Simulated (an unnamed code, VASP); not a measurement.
# LaBi in two plane-wave programs

One calculation is typed for both programs; each brings its own data sets and cutoff. How far apart do they land?

Program: the unnamed code. Level of theory: plane waves, with VASP 6.6.1 beside it; relaxation of cell and atoms at PBEsol, spin-orbit coupling. Results are calculated unless marked as measured.

The database entry behind the starting cell differs from later determinations by our own check (about 0.2 % short), so it need not match the best structure at ambient conditions.

### 1. Starting point

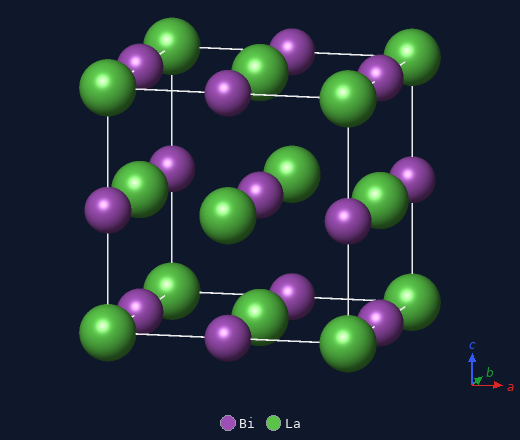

Start, viewed slightly off an axis; bismuth purple, lanthanum green. This picture shows the conventional cell, with its axes. Some periodic images of atoms are drawn too.

### 2. VASP: relaxation of cell and atoms, PBEsol, spin-orbit coupling

The relaxed volume is the usual yardstick between codes: its relative difference is about their pressure difference at one cell divided by the bulk modulus.

Lines of VASP's logs that name or quote its potential files are left out.

INCAR

```
SYSTEM = LaBi
PREC = Accurate
ENCUT = 450
EDIFF = 1E-06
NELM = 100
ISMEAR = 1
SIGMA = 0.15
LREAL = .FALSE.
ALGO = Normal
GGA = PS
LNONCOLLINEAR = .TRUE.
MAGMOM = 0 0 0 0 0 0
NBANDS = 38
GGA_COMPAT = .FALSE.
LASPH = .TRUE.
LSORBIT = .TRUE.
LMAXMIX = 6
LORBIT = 11
LWAVE = .FALSE.
LCHARG = .FALSE.
KPAR = 2
IBRION = 2
NSW = 50
ISIF = 3
EDIFFG = -0.01
```

POSCAR

```
LaBi
1.0
    0.0000000000      3.2825000000      3.2825000000
    3.2825000000      0.0000000000      3.2825000000
    3.2825000000      3.2825000000      0.0000000000
Bi La
1 1
Direct
    0.5000000000      0.5000000000      0.5000000000
    0.0000000000      0.0000000000      0.0000000000
```

KPOINTS

```
Automatic mesh
0
Gamma
10 10 10
0 0 0
```

The projector-augmented-wave data sets are Bi_d and La (PBE family, release 64).

Launch:

```console
mpirun -np 2 vasp_ncl
```

Numbers of over 12 decimals in the logs are rounded to 6 here.

Output:

```text
[banner, memory and clock lines left out]
running    2 mpi-ranks, on    1 nodes
 distrk:  each k-point on    1 cores,    2 groups
 distr:  one band on    1 cores,    1 groups

 POSCAR found type information on POSCAR BiLa
 POSCAR found :  2 types and       2 ions
|                                                                             |
|               ----> ADVICE to this user running VASP <----                  |
|                                                                             |
|     You enforced a specific xc type in the INCAR file but a different       |
|     [... a line on the potential file left out ...]
|     I HOPE YOU KNOW WHAT YOU ARE DOING!                                     |
|                                                                             |

 LDA part: xc-table for (Slater+PW92), standard interpolation
 POSCAR, INCAR and KPOINTS ok, starting setup
 FFT: planning ... GRIDC
 FFT: planning ... GRID_SOFT
 FFT: planning ... GRID
 WAVECAR not read
 entering main loop
       N       E                     dE             d eps       ncg     rms          rms(c)
DAV:   1     0.312886111920E+03    0.31289E+03   -0.96660E+03  3596   0.173E+03
DAV:   2     0.411236701104E+02   -0.27176E+03   -0.26021E+03  4236   0.403E+02
DAV:   3    -0.897496407625E+01   -0.50099E+02   -0.48939E+02  4856   0.214E+02
DAV:   4    -0.125507218133E+02   -0.35758E+01   -0.35510E+01  6062   0.578E+01
DAV:   5    -0.128975138663E+02   -0.34679E+00   -0.34634E+00  6786   0.150E+01    0.301E+00
DAV:   6    -0.128771096344E+02    0.20404E-01   -0.55782E-01  6472   0.496E+00    0.161E+00
DAV:   7    -0.128553785889E+02    0.21731E-01   -0.95897E-02  6376   0.296E+00    0.723E-01
DAV:   8    -0.128562395869E+02   -0.86100E-03   -0.10074E-02  6848   0.916E-01    0.251E-01
DAV:   9    -0.128567721744E+02   -0.53259E-03   -0.11409E-03  6384   0.277E-01    0.131E-01
DAV:  10    -0.128571296356E+02   -0.35746E-03   -0.12696E-03  6112   0.227E-01    0.339E-02
DAV:  11    -0.128572013865E+02   -0.71751E-04   -0.29929E-04  7064   0.970E-02    0.234E-02
DAV:  12    -0.128572076308E+02   -0.62443E-05   -0.18880E-05  5960   0.288E-02    0.215E-02
DAV:  13    -0.128572289221E+02   -0.21291E-04   -0.10926E-04  5288   0.596E-02    0.571E-03
DAV:  14    -0.128572306361E+02   -0.17140E-05   -0.27843E-05  6120   0.297E-02    0.304E-03
DAV:  15    -0.128572306727E+02   -0.36577E-07   -0.19342E-06  4856   0.112E-02
   1 F= -.12857231E+02 E0= -.12857385E+02  d E =-.128572E+02  mag=     0.0000     0.0000    -0.0000
 curvature:   0.00 expect dE= 0.000E+00 dE for cont linesearch  0.000E+00
 trial: gam= 0.00000 g(F)=  0.810E-60 g(S)=  0.371E-02 ort = 0.000E+00 (trialstep = 0.100E+01)
 search vector abs. value=  0.371E-02
 bond charge predicted
       N       E                     dE             d eps       ncg     rms          rms(c)
DAV:   1    -0.129255157139E+02   -0.68285E-01   -0.19834E+00  4482   0.175E+01    0.131E+00
DAV:   2    -0.128687607842E+02    0.56755E-01   -0.14095E-01  4908   0.617E+00    0.561E-01
DAV:   3    -0.128576170203E+02    0.11144E-01   -0.65641E-02  5282   0.336E+00    0.734E-02
DAV:   4    -0.128578240689E+02   -0.20705E-03   -0.39555E-03  5938   0.861E-01    0.416E-02
DAV:   5    -0.128578394628E+02   -0.15394E-04   -0.36546E-04  6606   0.193E-01    0.311E-02
DAV:   6    -0.128578634153E+02   -0.23953E-04   -0.18428E-04  5852   0.132E-01    0.151E-02
DAV:   7    -0.128578679044E+02   -0.44890E-05   -0.29444E-05  6448   0.487E-02    0.619E-03
DAV:   8    -0.128578703961E+02   -0.24917E-05   -0.25425E-05  5676   0.572E-02    0.639E-03
DAV:   9    -0.128578683230E+02    0.20731E-05   -0.65973E-06  5730   0.376E-02    0.199E-03
DAV:  10    -0.128578684628E+02   -0.13985E-06   -0.47016E-07  3514   0.901E-03
   2 F= -.12857868E+02 E0= -.12857977E+02  d E =-.637790E-03  mag=    -0.0000     0.0000     0.0000
 trial-energy change:   -0.000638  1 .order   -0.000565   -0.003706    0.002577
 step:   0.6065(harm=  0.5899)  dis= 0.00000  next Energy=   -12.858371 (dE=-0.114E-02)
 bond charge predicted
       N       E                     dE             d eps       ncg     rms          rms(c)
DAV:   1    -0.128688258575E+02   -0.10958E-01   -0.31056E-01  4396   0.706E+00    0.511E-01
DAV:   2    -0.128600464667E+02    0.87794E-02   -0.21503E-02  4736   0.240E+00    0.219E-01
DAV:   3    -0.128583534564E+02    0.16930E-02   -0.10276E-02  5182   0.134E+00    0.308E-02
DAV:   4    -0.128583680983E+02   -0.14642E-04   -0.58854E-04  5894   0.344E-01    0.172E-02
DAV:   5    -0.128583639457E+02    0.41526E-05   -0.58747E-05  6586   0.783E-02    0.129E-02
DAV:   6    -0.128583564601E+02    0.74856E-05   -0.33540E-05  5674   0.571E-02    0.668E-03
DAV:   7    -0.128583551939E+02    0.12662E-05   -0.42621E-06  5298   0.180E-02    0.268E-03
DAV:   8    -0.128583547934E+02    0.40047E-06   -0.46501E-06  5676   0.246E-02
   3 F= -.12858355E+02 E0= -.12858482E+02  d E =-.112412E-02  mag=     0.0000     0.0000    -0.0000
 curvature:  -0.29 expect dE=-0.450E-05 dE for cont linesearch -0.450E-05
 trial: gam=-0.06010 g(F)=  0.528E-59 g(S)=  0.153E-04 ort = 0.238E-03 (trialstep = 0.921E+00)
 search vector abs. value=  0.632E-07
 reached required accuracy - stopping structural energy minimisation
```

Parts of OUTCAR (step 2):

```text
ion  position               nearest neighbor table
   1  0.500  0.500  0.500-   2 3.28   2 3.28   2 3.28   2 3.28   2 3.28   2 3.28
   2  0.000  0.000  0.000-   1 3.28   1 3.28   1 3.28   1 3.28   1 3.28   1 3.28

  LATTYP: Found a face centered cubic cell.
 ALAT       =     6.5650000000

 Subroutine GETGRP returns: Found 48 space group operations
 (whereof 48 operations were pure point group operations)

The static configuration has the point symmetry O_h .

 Found     47 irreducible k-points:

   k-points           NKPTS =     47   k-points in BZ     NKDIM =     47   number of bands    NBANDS=     38

   dimension x,y,z NGX =    32 NGY =   32 NGZ =   32
   dimension x,y,z NGXF=    64 NGYF=   64 NGZF=   64

   ENCUT  =  450.0 eV  33.07 Ry    5.75 a.u.   8.03  8.03  8.03*2*pi/ulx,y,z

   NELECT =      26.0000    total number of electrons

 k-points in reciprocal lattice and weights: Automatic mesh
   0.00000000  0.00000000  0.00000000       0.001
   0.10000000  0.00000000  0.00000000       0.008
   0.20000000  0.00000000  0.00000000       0.008
   0.30000000  0.00000000  0.00000000       0.008
   0.40000000  0.00000000  0.00000000       0.008
   0.50000000  0.00000000  0.00000000       0.004
   0.10000000  0.10000000  0.00000000       0.006
   0.20000000  0.10000000  0.00000000       0.024
   0.30000000  0.10000000  0.00000000       0.024
[...]
-0.30000000  0.40000000  0.20000000       0.024
  -0.30000000  0.50000000  0.20000000       0.012

 average (electrostatic) potential at core
       1-102.4286       2 -97.1588

 E-fermi :   7.1338

 k-point     1 :       0.0000    0.0000    0.0000
  band No.  band energies     occupation
    ...
     18      -8.6649      1.00000
     19      -3.5790      1.00000
     20      -3.5790      1.00000
     21       5.9614      1.00000
     22       5.9614      1.00000
     23       7.5891     -0.00008
     24       7.5891     -0.00008
     25       7.5891     -0.00008
     26       7.5891     -0.00008
     27       8.0551     -0.00000
    ...

 k-point     2 :       0.1000    0.0000    0.0000
  band No.  band energies     occupation
    ...
     20      -3.4804      1.00000
     21       5.6284      1.00000
     22       5.6284      1.00000
     23       6.9725      1.03129
     24       6.9725      1.03129
     25       7.1884      0.21362
     26       7.1884      0.21362
     27       8.1092     -0.00000
     28       8.1092     -0.00000
     29       8.1911     -0.00000
    ...

 k-point     3 :       0.2000    0.0000    0.0000
  band No.  band energies     occupation
    ...
     22       4.9050      1.00000
     23       6.0920      1.00000
     24       6.0920      1.00000
     25       6.5468      1.00000
     26       6.5468      1.00000
     27       8.1483     -0.00000
     28       8.1483     -0.00000
     29       8.4383     -0.00000
     30       8.4383     -0.00000
     31       8.4871     -0.00000
    ...

  Total       -0.0145348     -0.0145348     -0.0145348      0.0000000      0.0000000     -0.0000000
  in kB       -0.3325044     -0.3325044     -0.3325044      0.0000000      0.0000000     -0.0000000
  external PRESSURE =      -0.3325044 kB  Pullay stress =       0.0000000 kB

  energy-cutoff  :      450.00
  volume of cell :       70.04
      direct lattice vectors                 reciprocal lattice vectors
    -0.000000000  3.271631423  3.271631423    -0.152828951  0.152828951  0.152828951
     3.271631423  0.000000000  3.271631423     0.152828951 -0.152828951  0.152828951
     3.271631423  3.271631423 -0.000000000     0.152828951  0.152828951 -0.152828951

 POSITION                                       TOTAL-FORCE (eV/Angst)
 -----------------------------------------------------------------------------------
      3.27163      3.27163      3.27163        -0.000000     -0.000000     -0.000000
      0.00000      0.00000      0.00000         0.000000      0.000000      0.000000
 -----------------------------------------------------------------------------------
    total drift:                               -0.000000     -0.000000     -0.000000

  FREE ENERGIE OF THE ION-ELECTRON SYSTEM (eV)
  ---------------------------------------------------
  free  energy   TOTEN  =       -12.8583547934 eV

  energy  without entropy=      -12.8587376412  energy(sigma->0) =      -12.85848241

 reached required accuracy - stopping structural energy minimisation

 Spin-Orbit-Coupling matrix elements
 Ion:    1  E_soc:     -1.5972525
 Ion:    2  E_soc:     -0.6138024

 total charge
# of ion       s       p       d       f       tot
--------------------------------------------------
    1        1.429   1.726   9.885   0.000  13.040
    2        2.028   5.629   0.717   0.116   8.489
--------------------------------------------------
tot          3.457   7.355  10.602   0.116  21.529

 magnetization (x)
# of ion       s       p       d       f       tot
--------------------------------------------------
    1       -0.000   0.000  -0.000   0.000  -0.000
    2        0.000   0.000  -0.000   0.000   0.000
--------------------------------------------------
tot         -0.000   0.000  -0.000   0.000  -0.000

 magnetization (y)
# of ion       s       p       d       f       tot
--------------------------------------------------
    1        0.000   0.000   0.000   0.000   0.000
    2        0.000   0.000  -0.000  -0.000   0.000
--------------------------------------------------
tot          0.000   0.000  -0.000  -0.000   0.000

 magnetization (z)
# of ion       s       p       d       f       tot
--------------------------------------------------
    1        0.000   0.000  -0.000   0.000   0.000
    2       -0.000   0.000  -0.000   0.000  -0.000
--------------------------------------------------
tot          0.000   0.000  -0.000   0.000   0.000

[... 3 further parts left out ...]
```

CONTCAR:

```
LaBi
   1.00000000000000
    -0.0000000000000000    3.2716314227511232    3.2716314227511232
     3.2716314227511232    0.0000000000000000    3.2716314227511232
     3.2716314227511232    3.2716314227511232   -0.0000000000000000
  Bi              La
     1     1
Direct
     0.5000000000000000    0.5000000000000000    0.5000000000000000
     0.0000000000000000    0.0000000000000000    0.0000000000000000
```

(Continued in part 2 of 2.)

[Lines on the potential files, build, host, timing and source positions are cut from VASP's logs without a mark.]

[Logs are printed without paths, hosts, clocks, repeated set-up lines and the standing remarks that a program may print on its own settings, such as how far it seeks lower states.]

[Hosts, paths, dates, database ids (printed as entryN), source tags and the programs' standing remarks are cut or masked in the printed files.]
